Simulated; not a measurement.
Run report: EuCo$_{2}$P$_{2}$, geometry relaxation (part 1 of 3)

- system: EuCo$_{2}$P$_{2}$ (10 atoms in the cell)
- method: DFT PBE+U, scalar-relativistic, plane waves, PAW, Ueff = 6 eV on Eu f, spin-polarised

The structure derives from a Materials Project entry. Figures and captions count atoms from 1; the log counts them from 0 in places.

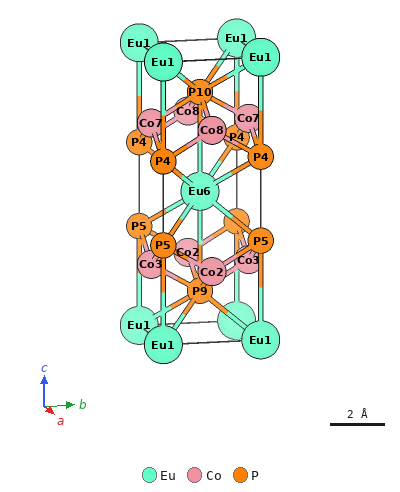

Fig. 1: The starting structure (ball-and-stick view of the cell of the calculation, seen slightly off an axis; atoms are numbered from 1 in the order of the input).

## Key numbers

- outcome: converged
- space group (tolerance 0.01 Å): I4/mmm (139)
- electrons treated: 122
- free energy: −41068.5078 eV
- Fermi energy: 14.344 eV
- gap on the k-point mesh: none (metallic)
- net moment of the cell: 0.00 μB
- integrated absolute moment: 16.10 μB
- pressure: 2.71 GPa
- final volume: 155.44 Å³
- field gradient V_zz (10²¹ V/m²): Eu −3.81, Co −1.24, Co −1.24, P 1.80, P 1.76, Eu −3.81, Co −1.24, Co −1.24 (the first 8 of 10 sites)
- largest force (length of the vector) at the end, held atoms and coordinates included: 0.003 eV/Å
- final cell: a = 3.782 Å, b = 3.782 Å, c = 10.870 Å, α = 90.00°, β = 90.00°, γ = 90.00°
- hardware: 4 threads of AMD EPYC (Zen 3), 189 GiB of memory available, shared host
- wall time: 10 min (CPU time 38 min)
- peak memory: 1.8 GiB

## Remarks

The program warns: the field gradients leave out spin–orbit coupling; the SCF threshold is looser than advised for the printed stress. DFT+U on an f shell has many self-consistent states, and spin–orbit coupling is left out here.

## Input file
```yaml
crystal:
  lattice:
    - [3.7815135722, 0.0, 0.0]
    - [0.0, 3.7815135722, 0.0]
    - [0.0, 0.0, 10.869911143]
  atoms:
    - { symbol: Eu, position: [0.0, 0.0, 0.000185587], spin: 7.59 }
    - { symbol: Co, position: [0.0, 0.5, 0.250056197], spin: 0.39 }
    - { symbol: Co, position: [0.5, 0.0, 0.250056197], spin: 0.39 }
    - { symbol: P, position: [0.0, 0.0, 0.6483565391] }
    - { symbol: P, position: [0.0, 0.0, 0.3513455379] }
    - { symbol: Eu, position: [0.5, 0.5, 0.5001856209], spin: -7.59 }
    - { symbol: Co, position: [0.5, 1.0, 0.7500561563], spin: -0.39 }
    - { symbol: Co, position: [1.0, 0.5, 0.7500561563], spin: -0.39 }
    - { symbol: P, position: [0.5, 0.5, 1.1483565485] }
    - { symbol: P, position: [0.5, 0.5, 0.85134546] }
basis:
  ecutwfc: 420
  ecutrho_ratio: 4
kpoints:
  mp_grid: { grid: [10, 10, 4] }
hamiltonian:
  xc: pbe
  hubbard:
    sites:
      - { species: Eu, l: f, u_eff: 6.0, starting_ns: start.occupation_matrices }
    ns_hold: { iters: 6 }
  pseudopotentials: { kind: paw, frozen_core: stored }
scf:
  occupations: { method: gaussian, width: 0.05 }
  lower_state_search: "off"
output:
  forces: true
  stress: true
  eigenvalues: true
  populations: true
  efg:
    contact_densities: true
    quadrupole_moments_barn: { Eu: 0.903, Co: 0.42 }
magnetization:
  spin_polarized: true
relax:
  f_tol: 0.01
  max_steps: 40
```

Command:
```bash
dft run input.yaml --threads 4 --pin off --max-ram 10240MiB --backend cpu --events-out ev --progress --plain --runs-dir out
```

## Output
```
Warning: output.stress: scf.convergence.dr2_threshold = 1e-7 eV (the SCF's general default) is looser than the 1e-9 eV advised for a printed stress (1e-10 eV for each atom of the cell: 10). What an SCF threshold leaves in a stress goes as its square root, and in the free energy as the threshold itself, and one threshold admits the most on a small cell: of the crystals measured, under no hybrid functional and no lock of the moments, on runs that ended without the residual-converged pass, on stresses that held no estimate of that error, the worst erred by over 100 MPa in a component at 1e-7 eV an atom and by under 5 at 1e-10. Every solve of this run answers to scf.convergence.dr2_threshold, and the tensor of one is reported: a single SCF on the reported geometry and on this run's grids (its basis.xc_grid and basis.ecutrho_ratio typed), with scf.convergence.dr2_threshold at 1e-9 eV or tighter, prints it and tightens no other solve. Else set scf.convergence.dr2_threshold to 1e-9 eV or tighter. The threshold is an SCF's pass mark: one that does not reach it within its budget of iterations ends unconverged, or closes short of it on a stop that the run arms, and scf.convergence.dr2_threshold's page says what that costs each kind of run
Eu: projections on atomic orbitals take those of the free atom [Kr 4d10] 4f7 5s2 5p6 5d0 6s2, of charge +0.00 (hamiltonian.pseudopotentials.projection_atoms); the dataset's partial waves leave at most 1.0e-3 of an orbital's norm unspanned inside its sphere
Co: projections on atomic orbitals take those of the free atom [Ne] 3s2 3p6 3d7 4s2, of charge +0.00 (hamiltonian.pseudopotentials.projection_atoms); the dataset's partial waves leave at most 1.4e-6 of an orbital's norm unspanned inside its sphere
P: projections on atomic orbitals take those of the free atom [Ne] 3s2 3p3, of charge +0.00 (hamiltonian.pseudopotentials.projection_atoms); the dataset's partial waves leave at most 1.0e-7 of an orbital's norm unspanned inside its sphere
hamiltonian.hubbard.sites[].starting_ns: atoms 0, 5 take their starting occupation matrices from start.occupation_matrices, whose run converged (SHA-256 )
Eu: output.efg is read without spin–orbit coupling, which moves field gradients at and beside such atoms by some per cent and up to a factor of two; PAW files take it under magnetization.noncollinear and magnetization.spin_orbit
Engine: dft, x86_64-unknown-linux-gnu
Pseudopotentials: kind: paw
Pseudopotential: Eu, paw, valence charge 17, recommended cutoff 420 eV (normal), Eu.paw
Pseudopotential: Co, paw, valence charge 17, recommended cutoff 420 eV (normal), Co.paw
Pseudopotential: P, paw, valence charge 5, recommended cutoff 420 eV (normal), P.paw
Functional definition: PBE
  parameter kappa = 0.804
  parameter beta = 0.06672455060314922
  exchange = pbe_x(kappa = kappa, mu = beta*pi^2/3)
  correlation = pbe_c(beta = beta)
Crystal: 10 atoms, lattice volume = 155.438 Å³
Basis set: ecut = 420 eV, 2981 PW (Γ), exchange–correlation on 54×54×150 points (8 copies of the dense FFT grid, shifted against one another)
Bands: 84, of which v1, the nominal top of the filled ones, is band 61 counted from 1 (60 counted from 0)
Symmetry: 8 space group operations
Space group: P4mm (ITA 99), of the structure as read, at distance tolerance 5.4e-5 Å
Magnetic group: BNS 99.170 (UNI 830), of the structure as read, at distance tolerance 5.4e-5 Å
k-points: 63 of 400 (time reversal used)
Non-local potential: Eu, projectors of the file, l = 0: 3, l = 1: 2, l = 2: 2, l = 3: 3
Non-local potential: Co, projectors of the file, l = 0: 3, l = 1: 2, l = 2: 3, l = 3: 1
Non-local potential: P, projectors of the file, l = 0: 2, l = 1: 2, l = 2: 2
PAW form: soft (Blöchl's): semilocal exchange-correlation on the pseudo side does not see the compensation charge
PAW one-centre angular grid: Eu, 590 points (default); XC on 64 Gauss nodes
PAW one-centre angular grid: Co, 590 points (default); XC on 64 Gauss nodes
PAW one-centre angular grid: P, 110 points (default); XC on 64 Gauss nodes
Initial density: superposition of atomic densities (chi_scale 0.1, normalization cell)
Starting moments: Σ|m| = 16.74 μB on 6 of 10 sites
Starting magnetic order: antiferromagnet; a translation exchanges its spin sublattices: spin-degenerate at every k-point
Initial wavefunctions: pseudopotential atomic-orbital guess
Functional: x = pbe(κ = 0.804, μ = 0.2195149727645171), c = pbe(β = 0.06672455060314922)
the translation (0.5, 0.5, 0.5) carries every atom to within crystal.symmetry.tolerance of an atom of its element with the starting moment reversed, but both spin channels are solved: the dense FFT box has an odd point count along it
SCF iter   1: F=—  HF=-41066.456432 eV  |F-HF|=—  |Δ(HF+E_count)|=         —  Δρ=1.98e-1 (↑1.98e-1 ↓1.98e-1)  dr2=2.38e1  dr2_m=5.14e1  M=-0.000 μB ∫|m|=15.295 μB  β_m=0.30  ethr=3.10e-3  ⟨swp⟩=5.8  Hψ=45014  notcnv=0  defer=169
preconditioner: auto → Kerker (q_TF=auto, 2.620 Å⁻¹)  [metal: Δε(μ)=0.011 eV  Ē_g=10.201 eV  σ=0.050 eV  W_gap=0.13  n_scr=56 (ndim 8)  ℏωp=27.6 eV  f_vac=0.000  D(μ)=6.27/eV (n_scr^D=56)]
spin=Collinear: Kerker preconditioning applied to the charge; magnetization (m = ρ↑ − ρ↓) channel mixes plain (no charge-response kernel on spin).
SCF iter   2: F=—  HF=-41067.325057 eV  |F-HF|=—  |Δ(HF+E_count)|=   8.69e-1  Δρ=1.37e-1 (↑1.37e-1 ↓1.37e-1)  dr2=5.16e0  dr2_m=2.46e1  M=0.000 μB ∫|m|=15.983 μB  β_m=1.00  ethr=3.10e-3  ⟨swp⟩=3.0  Hψ=19456  notcnv=0  defer=1926
SCF iter   3: F=—  HF=-41061.327041 eV  |F-HF|=—  |Δ(HF+E_count)|=    6.00e0  Δρ=2.40e-2 (↑2.39e-2 ↓2.40e-2)  dr2=3.88e0  dr2_m=4.08e-1  M=0.000 μB ∫|m|=15.621 μB  β_m=0.30  ethr=3.10e-3  ⟨swp⟩=2.4  Hψ=18663  notcnv=0  defer=1864
SCF iter   4: F=—  HF=-41064.927431 eV  |F-HF|=—  |Δ(HF+E_count)|=    3.60e0  Δρ=8.60e-3 (↑8.60e-3 ↓8.60e-3)  dr2=6.38e-1  dr2_m=5.09e-2  M=0.000 μB ∫|m|=15.725 μB  β_m=0.30  ethr=3.10e-3  ⟨swp⟩=2.3  Hψ=16472  notcnv=0  defer=1868
SCF iter   5: F=—  HF=-41066.580959 eV  |F-HF|=—  |Δ(HF+E_count)|=    1.65e0  Δρ=1.03e-2 (↑1.03e-2 ↓1.02e-2)  dr2=1.95e-1  dr2_m=9.80e-2  M=0.001 μB ∫|m|=15.899 μB  β_m=1.00  ethr=5.23e-4  ⟨swp⟩=2.7  Hψ=18090  notcnv=0  defer=1868
SCF iter   6: F=—  HF=-41067.280706 eV  |F-HF|=—  |Δ(HF+E_count)|=   7.00e-1  Δρ=3.36e-3 (↑3.22e-3 ↓3.36e-3)  dr2=3.89e-2  dr2_m=6.38e-3  M=-0.001 μB ∫|m|=15.919 μB  β_m=0.30  ethr=1.60e-4  ⟨swp⟩=2.3  Hψ=16636  notcnv=0  defer=1874
SCF iter   7: F=—  HF=-41067.946461 eV  |F-HF|=—  |Δ(HF+E_count)|=   6.66e-1  Δρ=3.91e-3 (↑3.91e-3 ↓2.40e-3)  dr2=1.77e-2  dr2_m=1.17e-2  M=0.009 μB ∫|m|=15.953 μB  β_m=0.30  ethr=3.19e-5  ⟨swp⟩=2.2  Hψ=18987  notcnv=0  defer=1910
Mixer restart at iter 7: flushing history
SCF iter   8: F=—  HF=-41068.216205 eV  |F-HF|=—  |Δ(HF+E_count)|=         —  Δρ=3.07e-3 (↑2.68e-3 ↓3.07e-3)  dr2=4.89e-3  dr2_m=1.06e-2  M=-0.001 μB ∫|m|=15.995 μB  β_m=0.30  ethr=1.45e-5  ⟨swp⟩=2.3  Hψ=14613  notcnv=0  defer=1910
SCF iter   9: F=—  HF=-41068.346098 eV  |F-HF|=—  |Δ(HF+E_count)|=   1.30e-1  Δρ=2.88e-3 (↑2.88e-3 ↓2.29e-3)  dr2=2.50e-3  dr2_m=9.06e-3  M=0.004 μB ∫|m|=16.029 μB  β_m=1.00  ethr=4.01e-6  ⟨swp⟩=2.8  Hψ=16055  notcnv=0  defer=1910
SCF iter  10: F=—  HF=-41068.415627 eV  |F-HF|=—  |Δ(HF+E_count)|=   6.95e-2  Δρ=1.41e-3 (↑6.09e-4 ↓1.41e-3)  dr2=3.71e-3  dr2_m=9.64e-4  M=-0.004 μB ∫|m|=16.068 μB  β_m=1.00  ethr=2.05e-6  ⟨swp⟩=2.5  Hψ=15401  notcnv=0  defer=1910
SCF iter  11: F=—  HF=-41068.445953 eV  |F-HF|=—  |Δ(HF+E_count)|=   3.03e-2  Δρ=8.07e-4 (↑8.07e-4 ↓4.80e-4)  dr2=1.48e-3  dr2_m=4.23e-4  M=0.002 μB ∫|m|=16.092 μB  β_m=0.30  ethr=2.05e-6  ⟨swp⟩=2.1  Hψ=14454  notcnv=0  defer=1910
Mixer restart at iter 11: flushing history
spin-set hold released at iteration 11 (site moments contracting): the magnetisation degrees of freedom join the quasi-Newton model from the next iteration; the mixer history was flushed
SCF iter  12: F=—  HF=-41068.460970 eV  |F-HF|=—  |Δ(HF+E_count)|=   1.50e-2  Δρ=9.08e-4 (↑4.97e-4 ↓9.08e-4)  dr2=7.79e-4  dr2_m=6.48e-4  M=-0.003 μB ∫|m|=16.108 μB  β_m=0.65  ethr=1.21e-6  ⟨swp⟩=2.1  Hψ=14422  notcnv=0  defer=1910
SCF iter  13: F=—  HF=-41068.483153 eV  |F-HF|=—  |Δ(HF+E_count)|=   2.22e-2  Δρ=5.47e-3 (↑5.47e-3 ↓3.45e-3)  dr2=1.45e-1  dr2_m=2.04e-3  M=0.040 μB ∫|m|=16.151 μB  β_m=0.42  ethr=6.39e-7  ⟨swp⟩=3.0  Hψ=22855  notcnv=0  defer=1910  recentre
SCF iter  14: F=—  HF=-41068.477121 eV  |F-HF|=—  |Δ(HF+E_count)|=   6.03e-3  Δρ=1.35e-3 (↑4.66e-4 ↓1.35e-3)  dr2=2.46e-3  dr2_m=1.00e-3  M=-0.005 μB ∫|m|=16.158 μB  β_m=0.58  ethr=6.39e-7  ⟨swp⟩=2.7  Hψ=21221  notcnv=0  defer=1926
SCF iter  15: F=—  HF=-41068.477328 eV  |F-HF|=—  |Δ(HF+E_count)|=   2.07e-4  Δρ=1.02e-3 (↑1.02e-3 ↓7.32e-4)  dr2=2.65e-3  dr2_m=3.60e-4  M=0.004 μB ∫|m|=16.169 μB  β_m=0.60  ethr=6.39e-7  ⟨swp⟩=2.0  Hψ=17713  notcnv=0  defer=1925
SCF iter  16: F=—  HF=-41068.477434 eV  |F-HF|=—  |Δ(HF+E_count)|=   1.06e-4  Δρ=6.32e-4 (↑6.32e-4 ↓5.01e-4)  dr2=8.17e-4  dr2_m=2.23e-4  M=0.001 μB ∫|m|=16.182 μB  β_m=0.46  ethr=6.39e-7  ⟨swp⟩=2.0  Hψ=15901  notcnv=0  defer=1925
SCF iter  17: F=—  HF=-41068.477225 eV  |F-HF|=—  |Δ(HF+E_count)|=   2.10e-4  Δρ=1.96e-4 (↑1.96e-4 ↓1.53e-4)  dr2=6.24e-5  dr2_m=2.68e-5  M=0.000 μB ∫|m|=16.190 μB  β_m=0.73  ethr=6.39e-7  ⟨swp⟩=2.0  Hψ=11136  notcnv=0  defer=1925
SCF iter  18: F=—  HF=-41068.477211 eV  |F-HF|=—  |Δ(HF+E_count)|=   1.35e-5  Δρ=5.02e-5 (↑3.89e-5 ↓5.02e-5)  dr2=6.32e-6  dr2_m=1.65e-6  M=-0.000 μB ∫|m|=16.192 μB  β_m=0.86  ethr=5.11e-8  ⟨swp⟩=2.0  Hψ=15751  notcnv=0  defer=1925
SCF iter  19: F=-41068.477209 eV  HF=-41068.477211 eV  |F-HF|=1.72e-6  |Δ(HF+E_count)|=   3.47e-7  Δρ=1.80e-5 (↑1.80e-5 ↓1.63e-5)  dr2=1.86e-6  dr2_m=6.88e-9  M=0.000 μB ∫|m|=16.192 μB  ethr=2.05e-9  ⟨swp⟩=16.4  Hψ=70925  notcnv=0
SCF 1 converged in 19 iterations: F = -41068.477209 eV  dr2 = 1.86e-6
  greatest PAW one-centre occupation: 1.001 electrons in one spin orbital (limit 2), on the Co atom at site 7 (counted from 0), in its partial waves of l = 1
relax step   1: F+E_penalty+E_count = -41068.47720896 eV  Δ(F+E_penalty+E_count) = +0.000e0 eV  max|allowed force component| = 4.858e-1 eV/Å  Δτ_max = 0.0000 Å  (19 SCF iters, dr2 threshold 2.50e-6 eV, accepted)
Initial density: handed on by an earlier stage of this run
Starting moments: Σ|m| = 16.74 μB on 6 of 10 sites; this step starts from the density that it was given
Initial wavefunctions: those handed on with the density
the translation (0.5, 0.5, 0.5) carries every atom to within crystal.symmetry.tolerance of an atom of its element with the starting moment reversed, but both spin channels are solved: the dense FFT box has an odd point count along it
iter 1 solved again at ethr=4.85e-6 eV; its pass at ethr=3.10e-3 eV (dr2=5.91e-3 eV) is discarded
```
